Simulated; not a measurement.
**Ga(H2O)H3 (GaH₅O): single points with varied inputs**

Aim: run Ga(H2O)H3 (GaH₅O) under a spread of inputs, and see what each costs and gives.

Computed with an electronic-structure code, Gaussian basis. Level: the settings change from run to run.

## Step 1: The geometry

The structure was relaxed beforehand with r2SCAN-D4 in a triple-zeta def2 set.

7 atoms, charge 0, spin multiplicity 1.

Atoms are counted from 1 here; the program's logs count them from 0.

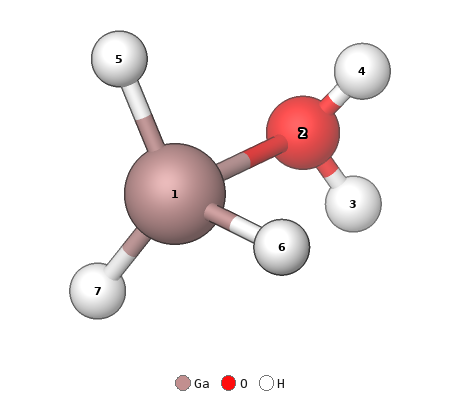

The geometry (gallium pink, oxygen red, hydrogen white); atoms are numbered from 1 in the order of the file.

Geometry (Å):

```mol
GaH5O
  3D, bonds by distance, orders not assigned

  7  6  0  0  0  0  0  0  0  0999 V2000
    0.0663   -0.1158   -0.9583 Ga  0  0
    0.0779   -0.1379    1.2252 O   0  0
   -0.8294   -0.1055    1.5548 H   0  0
    0.5115    0.6604    1.5530 H   0  0
    1.6228   -0.0600   -1.1311 H   0  0
   -0.7452    1.2269   -1.1039 H   0  0
   -0.7039   -1.4680   -1.1398 H   0  0
  1  2  8  0
  1  5  8  0
  1  6  8  0
  1  7  8  0
  2  3  8  0
  2  4  8  0
M  END
```

## Step 2: LC-wPBE/def2-SVPD

Set apart from the defaults: atoms shaken by 0.03 Å, a grid of angular degree 23.

The input, in.yaml:

```yaml
crystal:
  periodic: [false, false, false]
  atoms:
    - {symbol: Ga, position_ang: [0.083917, -0.073948, -0.980630]}
    - {symbol: O, position_ang: [0.113530, -0.097391, 1.185201]}
    - {symbol: H, position_ang: [-0.850227, -0.132076, 1.526759]}
    - {symbol: H, position_ang: [0.536438, 0.668074, 1.561134]}
    - {symbol: H, position_ang: [1.672377, -0.126779, -1.111379]}
    - {symbol: H, position_ang: [-0.729046, 1.253133, -1.059924]}
    - {symbol: H, position_ang: [-0.716335, -1.524723, -1.100212]}
basis:
  gaussian: {orbitals: def2-SVPD, final_grid: {core_spheres: 8, valence_spheres: 7, degree: 23}}
hamiltonian: {xc: {name: LC-wPBE}}
scf: {omitted_lower_state_checks: [starts]}
```

Run with:

```console
dft run in.yaml --threads 4 --pin off --events-out ev --progress --plain --max-ram 3916MiB
```

What it wrote:

```text
Functional definition: LC-wPBE
  name "LC-wPBE"
  cite "Vydrov & Scuseria, J. Chem. Phys. 125, 234109 (2006) doi:10.1063/1.2409292"
  cite "Heyd & Scuseria, J. Chem. Phys. 120, 7274 (2004) doi:10.1063/1.1668634"
  cite "Ernzerhof & Perdew, J. Chem. Phys. 109, 3313 (1998) doi:10.1063/1.476928"
  cite "Perdew, Burke & Ernzerhof, Phys. Rev. Lett. 77, 3865 (1996) doi:10.1103/PhysRevLett.77.3865"
  parent pbe
  parameter omega = 0.4/bohr
  exchange = pbe_x_sr(omega) + exact_x_lr(omega)
  correlation = pbe_c
these checks for a lower state are left out or cut short: starts
920 factors; their error is unknown
427 factors; integrals over basis functions are off by at most 1.7e-5 eV
mean field evaluation 1: about -54487.5450 eV, gradient 4.2e1 eV
mean field evaluation 2: about -54487.5658 eV, gradient 4.3e1 eV
mean field evaluation 4: about -54490.3188 eV, gradient 3.7e-1 eV
mean field evaluation 8: about -54490.2890 eV, gradient 1.3e-1 eV
mean field -54490.28901304 eV, -2002.4811863846 hartree, gradient 2.2e-5 eV, S^2 0.000000; 0 other end points of the search recorded, 0 dependent functions left out
reference -54490.28901304 eV, -2002.4811863849 hartree; 22, 22 occupied and 79, 79 virtual orbitals, 920 factors
Total energy: -54490.28901304 eV, -2002.4811863849 hartree
Checks for a lower state left out: starts
```

Wall time 1.3 s (4 threads of Intel Xeon at 2.50GHz, shared host).

## Step 3: PBE0-DH/def2-SVP

Options: multiplicity 3, coordinates scaled by 0.96.

The input, in.yaml:

```yaml
crystal:
  periodic: [false, false, false]
  atoms:
    - {symbol: Ga, position_ang: [0.063634, -0.111203, -0.919937]}
    - {symbol: O, position_ang: [0.074768, -0.132408, 1.176206]}
    - {symbol: H, position_ang: [-0.796186, -0.101285, 1.492599]}
    - {symbol: H, position_ang: [0.491066, 0.633980, 1.490869]}
    - {symbol: H, position_ang: [1.557853, -0.057588, -1.085833]}
    - {symbol: H, position_ang: [-0.715400, 1.177778, -1.059735]}
    - {symbol: H, position_ang: [-0.675734, -1.409274, -1.094179]}
basis:
  gaussian: {orbitals: def2-SVP}
magnetization: {spin_polarized: true, initial_magnetization: 2}
hamiltonian: {xc: {name: PBE0-DH}}
```

Launched as before.

What it wrote, cut to the lines that bear on the results:

```text
Functional definition: PBE0-DH
  name "PBE0-DH"
  cite "Brémond & Adamo, J. Chem. Phys. 135, 024106 (2011) doi:10.1063/1.3604569"
  cite "Perdew, Burke & Ernzerhof, Phys. Rev. Lett. 77, 3865 (1996) doi:10.1103/PhysRevLett.77.3865"
[...]
709 factors; integrals over basis functions are off by at most 1.4e-3 eV
[...]
mean field -54477.06132887 eV, -2001.9950779575 hartree, gradient 5.3e-6 eV, S^2 2.008394; 3 other end points of the search recorded, 0 dependent functions left out
10 core orbitals not correlated: weight in the atoms' cores, before any rotation towards them, 1.000 or more for the frozen orbitals, at most 0.000 for the correlated occupied ones
reference -54477.06135003 eV, -2001.9950787350 hartree; 13, 11 occupied and 48, 50 virtual orbitals, 709 factors
second order -14.75450695 eV of doubles, -0.00000000 eV of singles
Total energy: -54478.90566339 eV, -2002.0628560012 hartree
```

Wall time 4.1 s (4 threads of Intel Xeon at 2.50GHz, shared host).

⟨S²⟩ 2.008.

## Step 4: PBEsol/6-31G

Options: charge -1, multiplicity 2, restricted open-shell orbitals, atoms shaken by 0.08 Å, relativity set to none.

The input, in.yaml:

```yaml
crystal:
  periodic: [false, false, false]
  atoms:
    - {symbol: Ga, position_ang: [0.065473, -0.087595, -1.083136]}
    - {symbol: O, position_ang: [0.157943, -0.067751, 1.230654]}
    - {symbol: H, position_ang: [-0.924093, -0.112149, 1.562064]}
    - {symbol: H, position_ang: [0.457616, 0.664333, 1.697437]}
    - {symbol: H, position_ang: [1.576803, -0.052216, -1.039935]}
    - {symbol: H, position_ang: [-0.710728, 1.250963, -1.105251]}
    - {symbol: H, position_ang: [-0.810795, -1.443478, -1.105241]}
basis:
  gaussian: {orbitals: 6-31G}
total_charge: -1
magnetization: {spin_polarized: false, initial_magnetization: 1}
hamiltonian: {xc: {name: PBEsol}, pseudopotentials: {relativity: none}}
scf: {omitted_lower_state_checks: [starts]}
output: {forces: true}
```

Launched as before.

What it wrote, cut to the lines that bear on the results:

```text
Functional definition: PBEsol
  name "PBEsol"
  cite "Perdew et al., Phys. Rev. Lett. 100, 136406 (2008) doi:10.1103/PhysRevLett.100.136406"
  cite "Perdew, Burke & Ernzerhof, Phys. Rev. Lett. 77, 3865 (1996) doi:10.1103/PhysRevLett.77.3865"
  parent pbesol
[...]
488 factors; integrals over basis functions are off by at most 6.9e-4 eV
[...]
mean field -54436.97148078 eV, -2000.5218032143 hartree, gradient 7.8e-5 eV, S^2 0.750000; 0 other end points of the search recorded, 0 dependent functions left out
[...]
reference -54436.97153450 eV, -2000.5218051883 hartree; 23, 22 occupied and 25, 26 virtual orbitals, 488 factors
Total energy: -54436.97153450 eV, -2000.5218051883 hartree
Atom 0 at     0.065473    -0.087595    -1.083136 Å, force    -0.842354    -0.448049     1.012198 eV/Å
Atom 1 at     0.157943    -0.067751     1.230654 Å, force    -3.611413    -4.063479    -1.811699 eV/Å
Atom 2 at    -0.924093    -0.112149     1.562064 Å, force     1.593572    -0.186470    -0.811623 eV/Å
Atom 3 at     0.457616     0.664333     1.697437 Å, force     1.983708     4.005852     2.002699 eV/Å
Atom 4 at     1.576803    -0.052216    -1.039935 Å, force     1.092026    -0.063338    -0.131613 eV/Å
Atom 5 at    -0.710728     1.250963    -1.105251 Å, force    -0.382504     0.591065    -0.227821 eV/Å
Atom 6 at    -0.810795    -1.443478    -1.105241 Å, force     0.166965     0.164419    -0.032140 eV/Å
Dipole moment:    -0.002165     0.248957     0.559738 e Å
Checks for a lower state left out: starts
```

Run time: 1 s. Hardware: 4 threads of Intel Xeon at 2.50GHz, shared host.

Largest force 5.730 eV/Å.

## Step 5: B97M-V/6-31G

This run has multiplicity 3, atoms shaken by 0.03 Å, density fitting with def2-universal-jkfit, a point charge of 0.50 e beside it.

The input, in.yaml:

```yaml
crystal:
  periodic: [false, false, false]
  atoms:
    - {symbol: Ga, position_ang: [0.013681, -0.007494, -0.976626]}
    - {symbol: O, position_ang: [0.060674, -0.155528, 1.268647]}
    - {symbol: H, position_ang: [-0.855593, -0.091911, 1.520539]}
    - {symbol: H, position_ang: [0.543920, 0.669017, 1.592366]}
    - {symbol: H, position_ang: [1.644220, -0.047283, -1.154587]}
    - {symbol: H, position_ang: [-0.779421, 1.211939, -1.130036]}
    - {symbol: H, position_ang: [-0.674854, -1.445308, -1.155604]}
basis:
  gaussian: {orbitals: 6-31G, fitting: {mean_field: def2-universal-jkfit}, point_charges: [{charge: 0.50, position_ang: [4.647, -0.188, 0.638]}]}
magnetization: {spin_polarized: true, initial_magnetization: 2}
hamiltonian: {xc: {name: B97M-V}}
scf: {omitted_lower_state_checks: [starts]}
output: {forces: true}
```

Same command.

What it wrote, cut to the lines that bear on the results:

```text
Functional definition: B97M-V
  name "B97M-V"
  cite "Mardirossian & Head-Gordon, J. Chem. Phys. 142, 074111 (2015) doi:10.1063/1.4907719"
  cite "Becke, J. Chem. Phys. 107, 8554 (1997) doi:10.1063/1.475007"
  cite "Vydrov & Van Voorhis, J. Chem. Phys. 133, 244103 (2010) doi:10.1063/1.3521275"
  # Of w^i u^j: cxij and so on, Table III.
[...]
  gx(w, u) = cx00 + cx01*u + cx02*u^2 + (cx10 + cx11*u)*w
  gss(w, u) = css00 + css02*u^2 + css10*w + (css32*w^3 + css42*w^4)*u^2
  gos(w, u) = cos00 + cos01*u + cos03*u^3 + cos10*w + cos32*w^3*u^2
[...]
      + integral(e_c_pw_mod_opposite_spin*gos(b97_w_opposite, b97_u_opposite)) + vv10(b, c)
[...]
433 factors; integrals over basis functions are off by at most 9.5e-2 eV
[...]
mean field -54479.48121724 eV, -2002.0840072149 hartree, gradient 2.8e-5 eV, S^2 2.003819; 0 other end points of the search recorded, 0 dependent functions left out
[...]
reference -54479.48130141 eV, -2002.0840103081 hartree; 23, 21 occupied and 25, 27 virtual orbitals, 433 factors
Total energy: -54479.48130141 eV, -2002.0840103081 hartree
Atom 0 at     0.013681    -0.007494    -0.976626 Å, force     1.858085     0.517580     0.553330 eV/Å
Atom 1 at     0.060674    -0.155528     1.268647 Å, force     1.972852     0.243048    -1.077875 eV/Å
Atom 2 at    -0.855593    -0.091911     1.520539 Å, force    -1.837216     0.136743     0.717881 eV/Å
Atom 3 at     0.543920     0.669017     1.592366 Å, force    -0.146302    -0.352227     0.035848 eV/Å
Atom 4 at     1.644220    -0.047283    -1.154587 Å, force    -0.122433    -0.734710     0.105825 eV/Å
Atom 5 at    -0.779421     1.211939    -1.130036 Å, force    -1.520621     1.137976    -0.190761 eV/Å
Atom 6 at    -0.674854    -1.445308    -1.155604 Å, force    -0.160208    -0.928617    -0.127501 eV/Å
Dipole moment:    -0.354197     0.033514     0.295946 e Å
Checks for a lower state left out: starts
```

Wall time 3.7 s (4 threads of Intel Xeon at 2.50GHz, shared host).

Largest force 2.261 eV/Å, dipole 2.22 D, ⟨S²⟩ 2.004.

## Step 6: All runs side by side

| level | charge | multiplicity | geometry | functions | energy (eV) | time |
| --- | --- | --- | --- | --- | --- | --- |
| LC-wPBE/def2-SVPD | 0 | 1 | shaken | 101 | -54490.289 | 1.3 s |
| PBE0-DH/def2-SVP | 0 | 3 | scaled | 71 | -54478.906 | 4.1 s |
| PBEsol/6-31G | -1 | 2 | shaken | 48 | -54436.972 | 1 s |
| B97M-V/6-31G | 0 | 3 | shaken, point charge | 48 | -54479.481 | 3.7 s |

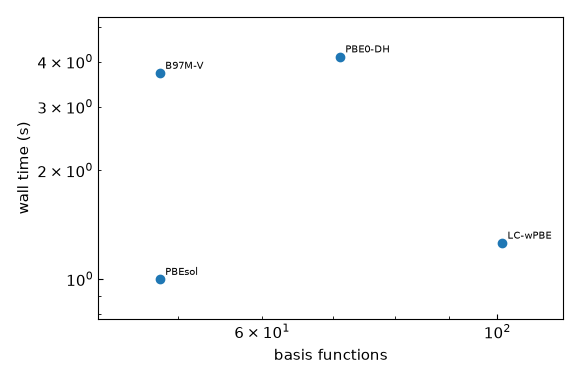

Wall time against the number of basis functions (shared host).

## Step 7: Summary of results

| quantity | value |
| --- | --- |
| runs | 4 |
| quickest | PBEsol/6-31G, 1 s |
| slowest | PBE0-DH/def2-SVP, 4.1 s |

In words: The runs differ in state or geometry as well as level, so their energies can't be set against each other. PBE0-DH/def2-SVP took 4 times as long as PBEsol/6-31G. The jobs differ in tasks and options as well as level.
